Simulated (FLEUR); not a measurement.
# Collinear magnetic orders of NaCoO2 with FLEUR

Does NaCoO2 prefer parallel or opposed moments?

Program: FLEUR MaX-R8.1. Level of theory: PBEsol; all-electron FLAPW, Dirac cores, scalar-relativistic bands. Results are calculated unless marked as measured.

## 1. Starting point

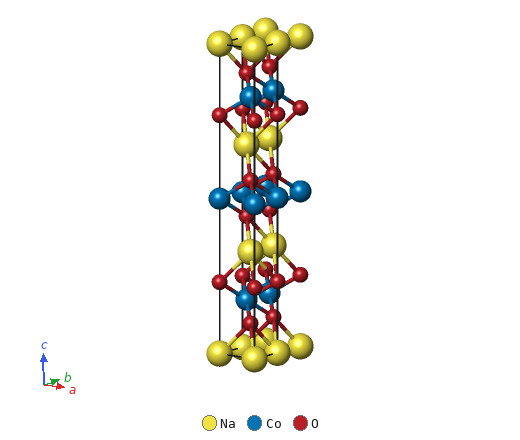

Start, viewed slightly off an axis; sodium yellow, cobalt blue, oxygen red. 1×2×1 cells are drawn. This picture shows the conventional cell, with its axes. Bonds to atoms that aren't drawn are left out. Some periodic images of atoms are drawn too.

Coordinates:

```
Na Co O
1.0
     1.44068    0.83178    5.14666
    -1.44068    0.83178    5.14666
     0.00000   -1.66356    5.14666
Na Co O
1 1 2
Direct
  0.00000 0.00000 0.00000
  0.50000 0.50000 0.50000
  0.23059 0.23059 0.23059
  0.76941 0.76941 0.76941
```

The cell comes from a database of computed structures and need not be the stable phase.

## 2. Run 1 (ferro +)

The parallel start comes first: it shows whether parallel moments hold.

inpgen writes inp.xml from crystal.txt; cutoffs, mixing, functional, smearing and local orbitals are then set in the file. The k list default-1 (kpts.xml, not shown) is a Γ-centred 8×8×8 mesh; where the ranks do not divide the number of points, some are split in two of half the weight.

File inp.xml:

```
<?xml version="1.0" encoding="UTF-8" standalone="no"?>
<fleurInput fleurInputVersion="0.39">
   <comment>
      NaCoO2
   </comment>
   <calculationSetup>
      <cutoffs Kmax="4.4" Gmax="13.2" GmaxXC="13.2" numbands="0"/>
      <scfLoop itmax="130" minDistance="0.00002" maxIterBroyd="15" imix="Anderson" alpha="0.05" precondParam="0.0" spinf="2.0" sdNocoIR="T"/>
      <coreElectrons ctail="T" frcor="F" kcrel="0" coretail_lmax="0"/>
      <xcFunctional name="PBEs" relativisticCorrections="F"/>
      <magnetism jspins="2"/>
      <soc l_soc="F" theta="0.0" phi="0.0" spav="F"/>
      <expertModes spex="0" secvar="F"/>
      <geometryOptimization l_f="F" forcealpha="1.0" forcemix="BFGS" epsdisp="0.00001" epsforce="0.00001"/>
      <ldaU l_linMix="F" mixParam="0.05" spinf="1.0"/>
   </calculationSetup>
   <cell>
      <bzIntegration valenceElectrons="38.0" mode="hist" fermiSmearingEnergy="0.00110248">
         <kPointListSelection listName="default-1"/>
         <xi:include xmlns:xi="http://www.w3.org/2001/XInclude" href="kpts.xml"> </xi:include>
      </bzIntegration>
      <xi:include xmlns:xi="http://www.w3.org/2001/XInclude" href="sym.xml"> </xi:include>
      <bulkLattice scale="1.0">
         <bravaisMatrix>
            <row-1>    2.7224992922728788     1.5718356991966631     9.7257686761443232</row-1>
            <row-2>   -2.7224992922728788     1.5718356991966631     9.7257686761443232</row-2>
            <row-3>    0.0000000000000000    -3.1436713985634013     9.7257686761254245</row-3>
         </bravaisMatrix>
      </bulkLattice>
   </cell>
   <atomSpecies>
      <species name="Sodium (Na)" element="Na" atomicNumber="11">
         <mtSphere radius="2.65" gridPoints="877" logIncrement="0.013"/>
         <atomicCutoffs lmax="10" lnonsphr="8"/>
         <electronConfig flipSpins="F">
            <coreConfig>(1s1/2)</coreConfig>
            <valenceConfig>(2s1/2) (2p1/2) (2p3/2) (3s1/2)</valenceConfig>
            <stateOccupation state="(3s1/2)" spinUp="0.500000" spinDown="0.500000"/>
         </electronConfig>
         <energyParameters s="3" p="3" d="3" f="4"/>
         <lo type="SCLO" l="0" n="2" eDeriv="0"/>
         <lo type="SCLO" l="1" n="2" eDeriv="0"/>
      </species>
      <species name="Cobalt (Co3.000" element="Co" atomicNumber="27">
         <mtSphere radius="2.28" gridPoints="753" logIncrement="0.016"/>
         <atomicCutoffs lmax="8" lnonsphr="6"/>
         <electronConfig flipSpins="F">
            <coreConfig>(1s1/2) (2s1/2) (2p1/2) (2p3/2)</coreConfig>
            <valenceConfig>(3s1/2) (3p1/2) (3p3/2) (4s1/2) (3d3/2) (3d5/2)</valenceConfig>
            <stateOccupation state="(3d3/2)" spinUp="2.0" spinDown="0.8"/>
            <stateOccupation state="(3d5/2)" spinUp="3.0" spinDown="1.2"/>
         </electronConfig>
         <energyParameters s="4" p="4" d="3" f="4"/>
         <lo type="SCLO" l="0" n="3" eDeriv="0"/>
         <lo type="SCLO" l="1" n="3" eDeriv="0"/>
      </species>
      <species name="Oxygen (O)" element="O" atomicNumber="8">
         <mtSphere radius="1.29" gridPoints="427" logIncrement="0.024"/>
         <atomicCutoffs lmax="6" lnonsphr="4"/>
         <electronConfig flipSpins="F">
            <coreConfig>(1s1/2)</coreConfig>
            <valenceConfig>(2s1/2) (2p1/2) (2p3/2)</valenceConfig>
            <stateOccupation state="(2p1/2)" spinUp="0.666667" spinDown="0.666667"/>
            <stateOccupation state="(2p3/2)" spinUp="1.333333" spinDown="1.333333"/>
         </electronConfig>
         <energyParameters s="2" p="2" d="3" f="4"/>
      </species>
   </atomSpecies>
   <atomGroups>
      <atomGroup species="Sodium (Na)">
         <relPos label="                   1">.0000000000 .0000000000 .0000000000</relPos>
         <force calculate="T" relaxXYZ="TTT"/>
      </atomGroup>
      <atomGroup species="Cobalt (Co3.000">
         <relPos label="                   2">1.000/2.000 1.000/2.000 1.000/2.000</relPos>
         <force calculate="T" relaxXYZ="TTT"/>
      </atomGroup>
      <atomGroup species="Oxygen (O)">
         <relPos label="                   3">.2305929400 .2305929400 .2305929400</relPos>
         <relPos label="                   4">-.2305929400 -.2305929400 -.2305929400</relPos>
         <force calculate="T" relaxXYZ="TTT"/>
      </atomGroup>
   </atomGroups>
   <output dos="F" band="F" slice="F">
      <bandDOS minEnergy="-.5*Htr" maxEnergy="0.5*Htr" sigma="0.015" storeEVData="T"/>
      <plotting iplot="0" polar="F">
         <plot TwoD="T" vec1="  1.0  0.0  0.0" vec2="  0.0  1.0  0.0" vec3="  0.0  0.0  1.0" zero="  0.0  0.0  0.0" file="plot"/>
      </plotting>
      <moessbauerParams electricFieldGradient="F" isomerShift="F" coreHyperfine="F" valenceHyperfine="F"/>
   </output>
</fleurInput>
```

File crystal.txt:

```
NaCoO2
&input film=F cartesian=F /
1.44068458219  0.83177963131  5.14665514200
-1.44068458219  0.83177963131  5.14665514200
0.00000000000  -1.66355926271  5.14665514199
1.8897261246
1.0 1.0 1.0

4
11 0.00000000000  0.00000000000  0.00000000000
27 0.50000000000  0.50000000000  0.50000000000 : 3.000
8 0.23059294000  0.23059294000  0.23059294000
8 0.76940706000  0.76940706000  0.76940706000

&kpt div1=8 div2=8 div3=8 gamma=T /
```

On the command line:

```console
OMP_NUM_THREADS=1 inpgen -f crystal.txt > inpgen.log  # inp.xml is then edited as shown
OMP_NUM_THREADS=1 mpirun -n 4 fleur_MPI > fleur.log
```

The program printed:

```text
Welcome to FLEUR        (www.flapw.de)
      MaX-Release 8.1          (www.max-centre.eu)

 ========== k-point set info ==========
 Selected k-point list: default-1
 k-point list type: mesh
 0 x 0 x 0
 Number of k points: 68

 ------------Calculation Setup---------------------------
 Number of MPI-tasks      :            4
 Number of PE/node        :            4
 Number of OMP-threads    :            1
 k-points in parallel     :            4
 pe's per k-point         :            1
 No of k-point loops      :           17
 Eigenvalue solver        :       lapack
 Number of basis functions:          398
 Approximate size of matrices (H+S) per k-point:         0.002 GB
 --------------------------------------------------------
 Iteration:     1   Distance:      29.97435578 me/bohr^3
 Iteration:     2   Distance:      23.75838601 me/bohr^3
 Iteration:     3   Distance:      19.90562011 me/bohr^3
 Iteration:     4   Distance:      18.87210906 me/bohr^3
 Iteration:     5   Distance:      18.72358983 me/bohr^3
 Iteration:     6   Distance:      14.42085964 me/bohr^3
 Iteration:     7   Distance:      13.71272666 me/bohr^3
 Iteration:     8   Distance:      20.08598235 me/bohr^3
 Iteration:     9   Distance:      15.01276933 me/bohr^3
 Iteration:    10   Distance:      21.60340405 me/bohr^3
[... 20 iterations left out ...]
 Iteration:    31   Distance:       0.00939460 me/bohr^3
 Iteration:    32   Distance:       0.00439610 me/bohr^3
 Iteration:    33   Distance:       0.00063078 me/bohr^3
 Iteration:    34   Distance:       0.00048694 me/bohr^3
 Iteration:    35   Distance:       0.00039803 me/bohr^3
 Iteration:    36   Distance:       0.00016190 me/bohr^3
 Iteration:    37   Distance:       0.00005953 me/bohr^3
 Iteration:    38   Distance:       0.00005795 me/bohr^3
 Iteration:    39   Distance:       0.00002524 me/bohr^3
 Iteration:    40   Distance:       0.00001032 me/bohr^3

 ********************************************************************
 Run finished successfully
 Stop message:
   all done
 ********************************************************************

--- out.xml (last complete iteration) ---
<iteration numberForCurrentRun="   40" overallNumber="   40">
         [... left out ...]
         <bandgap value="0.8814304712" units="eV"/>
         <sumValenceSingleParticleEnergies value="-20.5953831418" units="Htr"/>
         <FermiEnergy value="0.3420646733" units="Htr"/>
         <valenceDensity>
            <mtCharges spin="1">
               <mtCharge atomType="1" total="4.3430913" s="1.0858146" p="3.1137682" d="0.0915276" f="0.0344586"/>
               <mtCharge atomType="2" total="8.1155334" s="1.1818530" p="3.2526346" d="3.5961043" f="0.0618836"/>
               <mtCharge atomType="3" total="2.0168831" s="0.6313203" p="1.3825648" d="0.0026269" f="0.0003138"/>
            </mtCharges>
            <mtCharges spin="2">
               <mtCharge atomType="1" total="4.3430913" s="1.0858146" p="3.1137682" d="0.0915276" f="0.0344586"/>
               <mtCharge atomType="2" total="8.1155333" s="1.1818530" p="3.2526346" d="3.5961041" f="0.0618836"/>
               <mtCharge atomType="3" total="2.0168832" s="0.6313203" p="1.3825649" d="0.0026269" f="0.0003138"/>
            </mtCharges>
            <spinDependentCharge spin="1" total="19.0000000" interstitial="2.5076090" mtSpheres="16.4923910"/>
            <spinDependentCharge spin="2" total="19.0000000" interstitial="2.5076091" mtSpheres="16.4923909"/>
            <totalCharge value="38.0000000000"/>
         </valenceDensity>
         [... left out ...]
         <allElectronCharges>
            <spinDependentCharge spin="1" total="27.0000000" interstitial="2.5076132" mtSpheres="24.4923868"/>
            <spinDependentCharge spin="2" total="27.0000000" interstitial="2.5076132" mtSpheres="24.4923868"/>
            <totalCharge value="53.9999999983"/>
         </allElectronCharges>
         <magneticMomentsInMTSpheres units="muBohr">
            <globalMagMoment atomType="1" vec="0.00000   0.00000   0.00000"/>
            <localMagMoment atomType="1" vec="0.00000   0.00000   0.00000"/>
            <globalMagMoment atomType="2" vec="0.00000   0.00000   0.00000"/>
            <localMagMoment atomType="2" vec="0.00000   0.00000   0.00000"/>
            <globalMagMoment atomType="3" vec="0.00000   0.00000   0.00000"/>
            <localMagMoment atomType="3" vec="0.00000   0.00000   0.00000"/>
         </magneticMomentsInMTSpheres>
         <moessbauerParams unitsHFF="kG" unitsIS="e/bohr^3" unitsEFG="Htr/bohr^2">
         </moessbauerParams>
         <totalEnergy value="    -1704.3478726486" units="Htr">
            <sumOfEigenvalues value="     -955.1387540339">
               <coreElectrons value="-934.5433708921"/>
               <valenceElectrons value="-20.5953831418"/>
            </sumOfEigenvalues>
            <densityCoulombPotentialIntegral value="-2562.9039630546"/>
            <densityEffectivePotentialIntegral value="-2679.2846568750"/>
            <chargeDenXCDenIntegral value="-89.0299608841"/>
            <FockExchangeEnergyValence value="0.0000000000"/>
            <FockExchangeEnergyCore value="0.0000000000"/>
            <atomTypeDependentContributions atomType="1">
               <electronNucleiInteractionDifferentMTs value="195.2252269138"/>
               <MadelungTerm value="-2.8352799156"/>
            </atomTypeDependentContributions>
            <atomTypeDependentContributions atomType="2">
               <electronNucleiInteractionDifferentMTs value="1668.6215749004"/>
               <MadelungTerm value="-8.8959186823"/>
            </atomTypeDependentContributions>
            <atomTypeDependentContributions atomType="3">
               <electronNucleiInteractionDifferentMTs value="169.4270332977"/>
               <MadelungTerm value="-13.0067993687"/>
            </atomTypeDependentContributions>
            <tkbTimesEntropy value="0.0000000000"/>
            <freeEnergy value="-1704.3478726486"/>
            <extrapolationTo0K value="-1704.3478726486"/>
         </totalEnergy>
         <densityConvergence units="me/bohr^3">
            <chargeDensity spin="1" distance="0.0000087585"/>
            <chargeDensity spin="2" distance="0.0000027695"/>
            <overallChargeDensity distance="0.0000078864"/>
            <spinDensity distance="0.0000103232"/>
         </densityConvergence>
      </iteration>
```

The job ended after 1.7 min (4 MPI ranks of Intel Xeon Platinum 8488C (Sapphire Rapids), shared host; peak memory 0.34 GiB).

The spin moment in the muffin-tin sphere vanishes on all atoms.

This step gave:

```yaml
free_energy: -46377.6683 eV
program_s_band_gap_on_this_mesh_in_a_metal_only_a_level_spacing: 0.8814 eV
final_state: non-magnetic
```

After 40 cycles the seed has died away: no moment is left.

## 3. Run 2 (antiferro q=(0,1/2,1/2) +-)

Reversing part of the moments tests the sign of the couplings between them.

This order needs a doubled cell of 8 atoms. The mesh is halved along the doubled vector, so that both cells sample the same points. The k list default-1 (kpts.xml, not shown) is a Γ-centred 8×4×8 mesh.

Edit inp.xml of step 2 so:

```diff
@@ -17,3 +17,3 @@
    <cell>
-      <bzIntegration valenceElectrons="38.0" mode="hist" fermiSmearingEnergy="0.00110248">
+      <bzIntegration valenceElectrons="76.0" mode="hist" fermiSmearingEnergy="0.00110248">
          <kPointListSelection listName="default-1"/>
@@ -24,5 +24,5 @@
          <bravaisMatrix>
-            <row-1>    2.7224992922728788     1.5718356991966631     9.7257686761443232</row-1>
-            <row-2>   -2.7224992922728788     1.5718356991966631     9.7257686761443232</row-2>
-            <row-3>    0.0000000000000000    -3.1436713985634013     9.7257686761254245</row-3>
+            <row-1>    2.7224992922539815     1.5718356992155602     9.7257686761443232</row-1>
+            <row-2>   -5.4449985845646554     3.1436713983744289    19.4515373523075397</row-2>
+            <row-3>   -2.7224992923106734    -1.5718356993856357    19.4515373522886463</row-3>
          </bravaisMatrix>
@@ -56,2 +56,15 @@
       </species>
+      <species name="Cobalt (Co-3.000" element="Co" atomicNumber="27">
+         <mtSphere radius="2.28" gridPoints="753" logIncrement="0.016"/>
+         <atomicCutoffs lmax="8" lnonsphr="6"/>
+         <electronConfig flipSpins="F">
+            <coreConfig>(1s1/2) (2s1/2) (2p1/2) (2p3/2)</coreConfig>
+            <valenceConfig>(3s1/2) (3p1/2) (3p3/2) (4s1/2) (3d3/2) (3d5/2)</valenceConfig>
+            <stateOccupation state="(3d3/2)" spinUp="0.8" spinDown="2.0"/>
+            <stateOccupation state="(3d5/2)" spinUp="1.2" spinDown="3.0"/>
+         </electronConfig>
+         <energyParameters s="4" p="4" d="3" f="4"/>
+         <lo type="SCLO" l="0" n="3" eDeriv="0"/>
+         <lo type="SCLO" l="1" n="3" eDeriv="0"/>
+      </species>
       <species name="Oxygen (O)" element="O" atomicNumber="8">
@@ -73,4 +86,12 @@
       </atomGroup>
+      <atomGroup species="Sodium (Na)">
+         <relPos label="                   2">.0000000000 1.000/2.000 .0000000000</relPos>
+         <force calculate="T" relaxXYZ="TTT"/>
+      </atomGroup>
       <atomGroup species="Cobalt (Co3.000">
-         <relPos label="                   2">1.000/2.000 1.000/2.000 1.000/2.000</relPos>
+         <relPos label="                   3">1.000/2.000 .0000000000 1.000/2.000</relPos>
+         <force calculate="T" relaxXYZ="TTT"/>
+      </atomGroup>
+      <atomGroup species="Cobalt (Co-3.000">
+         <relPos label="                   4">1.000/2.000 1.000/2.000 1.000/2.000</relPos>
          <force calculate="T" relaxXYZ="TTT"/>
@@ -78,4 +99,9 @@
       <atomGroup species="Oxygen (O)">
-         <relPos label="                   3">.2305929400 .2305929400 .2305929400</relPos>
-         <relPos label="                   4">-.2305929400 -.2305929400 -.2305929400</relPos>
+         <relPos label="                   5">.2305929400 .0000000000 .2305929400</relPos>
+         <relPos label="                   7">-.2305929400 .0000000000 -.2305929400</relPos>
+         <force calculate="T" relaxXYZ="TTT"/>
+      </atomGroup>
+      <atomGroup species="Oxygen (O)">
+         <relPos label="                   6">.2305929400 1.000/2.000 .2305929400</relPos>
+         <relPos label="                   8">-.2305929400 1.000/2.000 -.2305929400</relPos>
          <force calculate="T" relaxXYZ="TTT"/>
```

File crystal.txt:

```
NaCoO2
&input film=F cartesian=F /
1.44068458218  0.83177963132  5.14665514200
-2.88136916439  1.66355926261  10.29331028401
-1.44068458221  -0.83177963141  10.29331028400
1.8897261246
1.0 1.0 1.0

8
11 0.00000000000  0.00000000000  0.00000000000
11 0.00000000000  0.50000000000  0.00000000000
27 0.50000000000  0.00000000000  0.50000000000 : 3.000
27 0.50000000000  0.50000000000  0.50000000000 : -3.000
8 0.23059294000  0.00000000000  0.23059294000
8 0.23059294000  0.50000000000  0.23059294000
8 0.76940706000  0.00000000000  0.76940706000
8 0.76940706000  0.50000000000  0.76940706000

&kpt div1=8 div2=4 div3=8 gamma=T /
```

The program printed:

```text
[banner, memory and clock lines left out]
Welcome to FLEUR        (www.flapw.de)
      MaX-Release 8.1          (www.max-centre.eu)

 ========== k-point set info ==========
 Selected k-point list: default-1
 k-point list type: mesh
 8 x 4 x 8
 Number of k points: 132

 [... set-up left out ...]
 Iteration:     1   Distance:      29.24192778 me/bohr^3
 Iteration:     2   Distance:      23.62509810 me/bohr^3
 Iteration:     3   Distance:      22.73572540 me/bohr^3
 Iteration:     4   Distance:      34.57890525 me/bohr^3
 Iteration:     5   Distance:      37.46593718 me/bohr^3
 Iteration:     6   Distance:      27.02071542 me/bohr^3
 Iteration:     7   Distance:      27.15584957 me/bohr^3
 Iteration:     8   Distance:      28.44950600 me/bohr^3
[... lines left out ...]
 Iteration:    19   Distance:       1.83755573 me/bohr^3
 Iteration:    20   Distance:       1.52193637 me/bohr^3
 Iteration:    21   Distance:       1.30608612 me/bohr^3
 Iteration:    22   Distance:       0.45247116 me/bohr^3
 Iteration:    23   Distance:       0.27720575 me/bohr^3
 Iteration:    24   Distance:       0.15035495 me/bohr^3

--- out.xml (last complete iteration) ---
<iteration numberForCurrentRun="   24" overallNumber="   24">
         [... left out ...]
         <bandgap value="0.8777423329" units="eV"/>
         <sumValenceSingleParticleEnergies value="-41.1928279759" units="Htr"/>
         <FermiEnergy value="0.3421002200" units="Htr"/>
         [... left out ...]
         <magneticMomentsInMTSpheres units="muBohr">
            <globalMagMoment atomType="1" vec="0.00000   0.00000   0.00007"/>
            <globalMagMoment atomType="2" vec="0.00000   0.00000  -0.00007"/>
            <globalMagMoment atomType="3" vec="0.00000   0.00000  -0.00088"/>
            <globalMagMoment atomType="4" vec="0.00000   0.00000   0.00088"/>
            <globalMagMoment atomType="5" vec="0.00000   0.00000   0.00011"/>
            <globalMagMoment atomType="6" vec="0.00000   0.00000  -0.00011"/>
         </magneticMomentsInMTSpheres>
         [... left out ...]
         <totalEnergy value="    -3408.6957235789" units="Htr">
            <sumOfEigenvalues value="    -1910.2708852954">
               <coreElectrons value="-1869.0780573195"/>
               <valenceElectrons value="-41.1928279759"/>
            </sumOfEigenvalues>
         [... left out ...]
            <freeEnergy value="-3408.6957235789"/>
            <extrapolationTo0K value="-3408.6957235789"/>
         </totalEnergy>
         <densityConvergence units="me/bohr^3">
            <chargeDensity spin="1" distance="0.0937822051"/>
            <chargeDensity spin="2" distance="0.0942517323"/>
            <overallChargeDensity distance="0.1503549461"/>
            <spinDensity distance="0.1129175463"/>
         </densityConvergence>
      </iteration>
```

Run time: 12 min. Hardware: 4 MPI ranks; peak memory 0.96 GiB.

The run was cut off at its time limit.

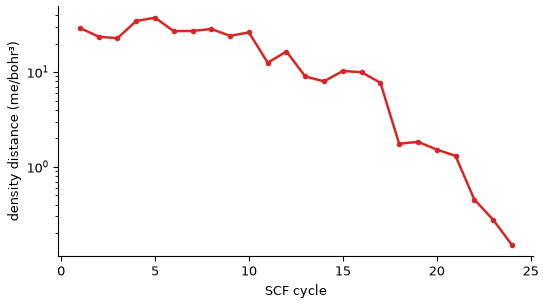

Distance of input and output densities by cycle.

After 24 cycles the density distance stands at 0.15 me/bohr³, still falling.

(Continued in part 2 of 2.)

[Logs and program files are shortened in this print: banners, set-up blocks, solver, clock and traceback lines can be left out without a mark of their own.]

[Logs are printed without paths, hosts, clocks, repeated set-up lines and the standing remarks that a program may print on its own settings, such as how far it seeks lower states.]

[Hosts, paths, dates, database ids (printed as entryN), source tags and the programs' standing remarks are cut or masked in the printed files.]

[Where a cell is said to come from a database of computed structures, the database is the Materials Project.]
